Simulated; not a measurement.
# CHBN (quartet): one geometry, many settings at a displaced geometry (v1)

Aim: run CHBN (quartet) at one geometry under a spread of methods and options, and see what each costs and gives.

Method: the settings change from run to run; program: unnamed code, Gaussian basis.

19 further runs of the same task are left out: 7 that didn't finish, 12 set aside as unsound or not needed.

### Step 1. What is computed

The geometry is a PBE0/def2-TZVP stationary point (not a proven minimum) with its atoms shifted at random (size 0.040 Å).

4 atoms, charge 0, spin multiplicity 4.

Atoms are counted from 1 here; the program's logs count them from 0.

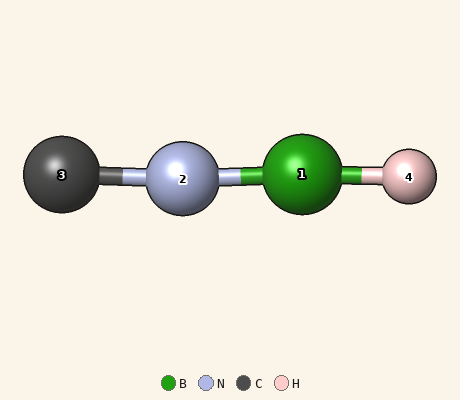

The geometry (boron green, nitrogen light blue, carbon dark grey, hydrogen pink); atoms are numbered from 1 in the order of the file.

### Step 2. MRCISD+Q(5,6)/6-31G

File in.yaml:

```yaml
crystal:
  periodic: [false, false, false]
  atoms:
    - {symbol: B, position_ang: [0.002337, -0.001845, 0.681821]}
    - {symbol: N, position_ang: [0.001504, -0.017987, -0.606632]}
    - {symbol: C, position_ang: [0.049468, 0.041323, -1.902345]}
    - {symbol: H, position_ang: [-0.053309, -0.021491, 1.827157]}
basis:
  gaussian: {orbitals: 6-31G}
magnetization: {spin_polarized: false, initial_magnetization: 3}
correlation: {method: fic_mrcisd_q, electrons: valence, active_space: {window: {electrons: 5, orbitals: 6}}}
```

Started as:

```
dft run in.yaml --threads 1 --pin off --events-out ev --progress --plain --max-ram 2393MiB
```

The log of the run:

```text
Functional definition: HF
  name "HF"
  cite "Fock, Z. Phys. 61, 126 (1930) doi:10.1007/BF01340294"
  parent pbe
  exchange = exact_x
  correlation = 0
417 factors; integrals over basis functions are off by at most 1.9e-4 eV
mean field evaluation 1: about -3190.2353 eV, gradient 2.0e1 eV
mean field evaluation 2: about -3190.2439 eV, gradient 2.0e1 eV
mean field evaluation 4: about -3193.3050 eV, gradient 5.6e0 eV
mean field evaluation 8: about -3193.6436 eV, gradient 2.8e-1 eV
mean field -3193.64441885 eV, -117.3642676628 hartree, gradient 3.9e-6 eV, S^2 3.750000; 0 other end points of the search recorded, 0 dependent functions left out
reference -3193.64441885 eV, -117.3642676628 hartree; 11, 8 occupied and 18, 21 virtual orbitals, 417 factors
state -3194.42396038 eV, -117.3929152858 hartree
contracted CI cycle   1: correlation 0.00000000 eV, 0.0000000000 hartree, residual 1.87e1 eV
contracted CI cycle   2: correlation -4.63421034 eV, -0.1703040887 hartree, residual 3.93e0 eV
contracted CI cycle   3: correlation -4.91192877 eV, -0.1805100530 hartree, residual 1.15e0 eV
contracted CI cycle   4: correlation -4.93830935 eV, -0.1814795214 hartree, residual 3.83e-1 eV
contracted CI cycle   5: correlation -4.94144430 eV, -0.1815947284 hartree, residual 1.42e-1 eV
contracted CI cycle   6: correlation -4.94183539 eV, -0.1816091008 hartree, residual 4.45e-2 eV
contracted CI cycle   7: correlation -4.94187381 eV, -0.1816105127 hartree, residual 1.24e-2 eV
contracted CI cycle   8: correlation -4.94187678 eV, -0.1816106218 hartree, residual 3.76e-3 eV
contracted CI cycle   9: correlation -4.94187705 eV, -0.1816106319 hartree, residual 1.29e-3 eV
state -3194.42396038 eV, -117.3929152858 hartree; corrected -3199.81002045 eV, -117.5908493423 hartree
Total energy: -3199.81002045 eV, -117.5908493423 hartree
```

Run time: 3 s. Hardware: 1 thread of AMD EPYC, shared host.

From the report: 90 determinants; active occupations 1.94, 1.00, 1.00, 0.99, 0.06, 0.01.

### Step 3. BCCD(T) on UHF/cc-pVDZ

File in.yaml:

```yaml
crystal:
  periodic: [false, false, false]
  atoms:
    - {symbol: B, position_ang: [0.002337, -0.001845, 0.681821]}
    - {symbol: N, position_ang: [0.001504, -0.017987, -0.606632]}
    - {symbol: C, position_ang: [0.049468, 0.041323, -1.902345]}
    - {symbol: H, position_ang: [-0.053309, -0.021491, 1.827157]}
basis:
  gaussian: {orbitals: cc-pVDZ}
magnetization: {spin_polarized: true, initial_magnetization: 3}
correlation: {method: bccd_t, electrons: outside_noble_gas, diis_vectors: 4}
```

The command is unchanged.

The log of the run:

```text
Functional definition: HF
  name "HF"
  cite "Fock, Z. Phys. 61, 126 (1930) doi:10.1007/BF01340294"
  parent pbe
  exchange = exact_x
  correlation = 0
448 factors; integrals over basis functions are off by at most 1.3e-3 eV
mean field evaluation 1: about -3191.5091 eV, gradient 1.8e1 eV
mean field evaluation 2: about -3191.5115 eV, gradient 1.8e1 eV
mean field evaluation 4: about -3194.7711 eV, gradient 5.2e0 eV
mean field evaluation 8: about -3195.3383 eV, gradient 3.4e-1 eV
mean field evaluation 16: about -3194.0022 eV, gradient 1.0e1 eV
mean field evaluation 32: about -3190.6297 eV, gradient 1.1e-1 eV
mean field evaluation 64: about -3190.6075 eV, gradient 4.8e-3 eV
mean field -3195.34417831 eV, -117.4267326707 hartree, gradient 2.5e-6 eV, S^2 3.921537; 0 other end points of the search recorded, 0 dependent functions left out
3 core orbitals not correlated: weight in the atoms' cores, before any rotation towards them, 1.000 or more for the frozen orbitals, at most 0.000 for the correlated occupied ones
reference -3195.34417831 eV, -117.4267326707 hartree; 8, 5 occupied and 36, 39 virtual orbitals, 448 factors
second order -7.68738300 eV of doubles, -0.00000000 eV of singles
cycle   1  -8.04536867 eV  change   -3.6e-1 eV  update   8.8e-2
cycle   2  -8.37345139 eV  change   -3.3e-1 eV  update   3.9e-2
cycle   3  -8.47861283 eV  change   -1.1e-1 eV  update   2.7e-2
cycle   4  -8.46702170 eV  change    1.2e-2 eV  update   1.2e-2
cycle   5  -8.45484277 eV  change    1.2e-2 eV  update   5.0e-3
cycle   6  -8.45458476 eV  change    2.6e-4 eV  update   1.9e-3
cycle   7  -8.45600819 eV  change   -1.4e-3 eV  update   1.1e-3
cycle   8  -8.45657505 eV  change   -5.7e-4 eV  update   6.1e-4
cycle   9  -8.45715141 eV  change   -5.8e-4 eV  update   3.3e-4
cycle  10  -8.45745190 eV  change   -3.0e-4 eV  update   1.8e-4
cycle  11  -8.45749894 eV  change   -4.7e-5 eV  update   8.4e-5
cycle  12  -8.45751770 eV  change   -1.9e-5 eV  update   5.3e-5
cycle  13  -8.45749903 eV  change    1.9e-5 eV  update   2.8e-5
cycle  14  -8.45748953 eV  change    9.5e-6 eV  update   1.6e-5
perturbative correction -0.36763102 eV, -0.0135101908 hartree
Total energy: -3204.16929886 eV, -117.7510498690 hartree
```

It took 6 s on 1 thread of AMD EPYC, shared host.

From the report: ⟨S²⟩ of the determinant 3.922 (pure quartet: 3.75); correlation -8.8251 eV; largest double amplitude 0.05.

### Step 4. CCSD on UHF/cc-pVDZ

in.yaml: that of step 3 with these lines changed.

```diff
@@ -10,2 +10,4 @@
 magnetization: {spin_polarized: true, initial_magnetization: 3}
-correlation: {method: bccd_t, electrons: outside_noble_gas, diis_vectors: 4}
+correlation: {method: ccsd, electrons: outside_noble_gas}
+accuracy: high
+scf: {lower_state_search: off}
```

Launched as before.

The log of the run:

```text
Functional definition: HF
  name "HF"
  cite "Fock, Z. Phys. 61, 126 (1930) doi:10.1007/BF01340294"
  parent pbe
  exchange = exact_x
  correlation = 0
these checks for a lower state are left out or cut short: stability, starts, cluster_reference, orbital_swaps, neighbouring_geometries, increment
933 factors; integrals over basis functions are off by at most 3.2e-9 eV
mean field evaluation 1: about -3191.5091 eV, gradient 1.8e1 eV
mean field evaluation 2: about -3191.5115 eV, gradient 1.8e1 eV
mean field evaluation 4: about -3194.7712 eV, gradient 5.2e0 eV
mean field evaluation 8: about -3195.3383 eV, gradient 3.4e-1 eV
mean field evaluation 16: about -3195.3442 eV, gradient 1.6e-8 eV
mean field -3195.34422466 eV, -117.4267343740 hartree, gradient 1.6e-8 eV, S^2 3.921537; 0 other end points of the search recorded, 0 dependent functions left out
3 core orbitals not correlated: weight in the atoms' cores, before any rotation towards them, 1.000 or more for the frozen orbitals, at most 0.000 for the correlated occupied ones
reference -3195.34422466 eV, -117.4267343740 hartree; 8, 5 occupied and 36, 39 virtual orbitals, 933 factors
second order -7.68737703 eV of doubles, -0.00000000 eV of singles
cycle   1  -7.99124450 eV  change   -3.0e-1 eV  update   8.8e-2
cycle   2  -8.33772479 eV  change   -3.5e-1 eV  update   3.8e-2
cycle   3  -8.47203442 eV  change   -1.3e-1 eV  update   2.4e-2
cycle   4  -8.48189443 eV  change   -9.9e-3 eV  update   9.1e-3
cycle   5  -8.48575018 eV  change   -3.9e-3 eV  update   3.5e-3
cycle   6  -8.48763029 eV  change   -1.9e-3 eV  update   1.9e-3
cycle   7  -8.48823328 eV  change   -6.0e-4 eV  update   9.1e-4
cycle   8  -8.48866615 eV  change   -4.3e-4 eV  update   3.4e-4
cycle   9  -8.48863126 eV  change    3.5e-5 eV  update   1.4e-4
cycle  10  -8.48864835 eV  change   -1.7e-5 eV  update   6.0e-5
cycle  11  -8.48867061 eV  change   -2.2e-5 eV  update   3.0e-5
cycle  12  -8.48865760 eV  change    1.3e-5 eV  update   1.7e-5
cycle  13  -8.48865278 eV  change    4.8e-6 eV  update   1.0e-5
cycle  14  -8.48864359 eV  change    9.2e-6 eV  update   5.6e-6
cycle  15  -8.48864458 eV  change   -9.8e-7 eV  update   2.9e-6
cycle  16  -8.48864574 eV  change   -1.2e-6 eV  update   1.2e-6
cycle  17  -8.48864647 eV  change   -7.3e-7 eV  update   5.5e-7
cycle  18  -8.48864638 eV  change    8.7e-8 eV  update   2.5e-7
cycle  19  -8.48864634 eV  change    4.3e-8 eV  update   9.2e-8
cycle  20  -8.48864639 eV  change   -5.5e-8 eV  update   4.3e-8
cycle  21  -8.48864642 eV  change   -2.6e-8 eV  update   2.7e-8
cycle  22  -8.48864595 eV  change    4.7e-7 eV  update   1.3e-7
cycle  23  -8.48864598 eV  change   -3.1e-8 eV  update   4.4e-8
cycle  24  -8.48864595 eV  change    2.9e-8 eV  update   1.7e-8
cycle  25  -8.48864596 eV  change   -4.8e-9 eV  update   7.3e-9
cycle  26  -8.48864596 eV  change   -1.9e-9 eV  update   3.3e-9
cycle  27  -8.48864596 eV  change   -1.4e-9 eV  update   1.7e-9
cycle  28  -8.48864596 eV  change  -9.1e-10 eV  update  7.8e-10
Total energy: -3203.83287062 eV, -117.7386863593 hartree
Checks for a lower state left out: stability, starts, cluster_reference, orbital_swaps, neighbouring_geometries, increment
```

Wall time 8 s (1 thread of AMD EPYC, shared host).

From the report: ⟨S²⟩ of the determinant 3.922 (pure quartet: 3.75); correlation -8.4886 eV; T1 0.031; largest double amplitude 0.05.

### Step 5. BCCD on ROHF/cc-pVDZ

in.yaml: that of step 4 with these lines changed.

```diff
@@ -9,5 +9,5 @@
   gaussian: {orbitals: cc-pVDZ}
-magnetization: {spin_polarized: true, initial_magnetization: 3}
-correlation: {method: ccsd, electrons: outside_noble_gas}
+magnetization: {spin_polarized: false, initial_magnetization: 3}
+correlation: {method: bccd, electrons: outside_noble_gas}
 accuracy: high
-scf: {lower_state_search: off}
+output: {forces: true}
```

Same command.

The log of the run:

```text
Functional definition: HF
  name "HF"
  cite "Fock, Z. Phys. 61, 126 (1930) doi:10.1007/BF01340294"
  parent pbe
  exchange = exact_x
  correlation = 0
933 factors; integrals over basis functions are off by at most 3.2e-9 eV
mean field evaluation 1: about -3191.3122 eV, gradient 2.1e1 eV
mean field evaluation 2: about -3191.3144 eV, gradient 2.1e1 eV
mean field evaluation 4: about -3194.4136 eV, gradient 6.3e0 eV
mean field evaluation 8: about -3194.8824 eV, gradient 8.3e-2 eV
mean field evaluation 16: about -3194.4118 eV, gradient 6.3e0 eV
mean field evaluation 32: about -3191.5028 eV, gradient 8.7e0 eV
mean field evaluation 64: about -3191.8586 eV, gradient 5.1e-4 eV
mean field -3194.88240122 eV, -117.4097626757 hartree, gradient 9.1e-8 eV, S^2 3.750000; 3 other end points of the search recorded, 0 dependent functions left out
mean field evaluation 96: about -3195.3442 eV, gradient 1.5e-4 eV
determinant -3194.88240122 eV, -117.4097626757 hartree, with singles and doubles -3203.81289347 eV, -117.7379522125 hartree
determinant -3191.85857830 eV, -117.2986392332 hartree, with singles and doubles -3200.93855175 eV, -117.6323221028 hartree
3 core orbitals not correlated: weight in the atoms' cores, before any rotation towards them, 1.000 or more for the frozen orbitals, at most 0.000 for the correlated occupied ones
reference -3194.88240122 eV, -117.4097626757 hartree; 8, 5 occupied and 36, 39 virtual orbitals, 933 factors
second order -8.13127860 eV of doubles, -0.13340589 eV of singles
cycle   1  -8.90705388 eV  change    2.3e-2 eV  update   2.8e-2
cycle   2  -8.92327738 eV  change   -1.6e-2 eV  update   1.1e-2
cycle   3  -8.92417924 eV  change   -9.0e-4 eV  update   6.4e-3
cycle   4  -8.91630593 eV  change    7.9e-3 eV  update   3.3e-3
cycle   5  -8.91805392 eV  change   -1.7e-3 eV  update   1.5e-3
cycle   6  -8.91804455 eV  change    9.4e-6 eV  update   5.4e-4
cycle   7  -8.91813332 eV  change   -8.9e-5 eV  update   2.3e-4
cycle   8  -8.91825226 eV  change   -1.2e-4 eV  update   1.2e-4
cycle   9  -8.91829951 eV  change   -4.7e-5 eV  update   5.3e-5
cycle  10  -8.91831156 eV  change   -1.2e-5 eV  update   2.4e-5
cycle  11  -8.91831876 eV  change   -7.2e-6 eV  update   1.2e-5
cycle  12  -8.91831643 eV  change    2.3e-6 eV  update   6.7e-6
cycle  13  -8.91831799 eV  change   -1.6e-6 eV  update   3.9e-6
cycle  14  -8.91831714 eV  change    8.5e-7 eV  update   2.3e-6
cycle  15  -8.91831631 eV  change    8.2e-7 eV  update   1.0e-6
cycle  16  -8.91831663 eV  change   -3.2e-7 eV  update   4.9e-7
cycle  17  -8.91831649 eV  change    1.4e-7 eV  update   2.3e-7
cycle  18  -8.91831649 eV  change   -3.5e-9 eV  update   1.0e-7
cycle  19  -8.91831644 eV  change    4.9e-8 eV  update   5.2e-8
cycle  20  -8.91831585 eV  change    6.0e-7 eV  update   1.5e-7
cycle  21  -8.91831586 eV  change   -1.5e-8 eV  update   6.2e-8
cycle  22  -8.91831579 eV  change    7.4e-8 eV  update   2.8e-8
cycle  23  -8.91831578 eV  change    4.2e-9 eV  update   1.2e-8
cycle  24  -8.91831578 eV  change  -3.2e-10 eV  update   4.2e-9
cycle  25  -8.91831578 eV  change    1.6e-9 eV  update   1.6e-9
the calculation of the forces begins
Total energy: -3203.80071700 eV, -117.7375047356 hartree
Atom 0 at     0.002337    -0.001845     0.681821 Å, force    -0.039216    -0.059970    -1.691520 eV/Å
Atom 1 at     0.001504    -0.017987    -0.606632 Å, force     0.102679     0.164985     0.330159 eV/Å
Atom 2 at     0.049468     0.041323    -1.902345 Å, force    -0.044170    -0.086511     0.348123 eV/Å
Atom 3 at    -0.053309    -0.021491     1.827157 Å, force    -0.019293    -0.018503     1.013238 eV/Å
Dipole moment:     0.003294     0.007537     0.052221 e Å
```

Wall time 36 s (1 thread of AMD EPYC, shared host); peak memory 0.36 GiB.

From the report: correlation -8.9183 eV; largest double amplitude 0.05.

[end of part 1 of 2]
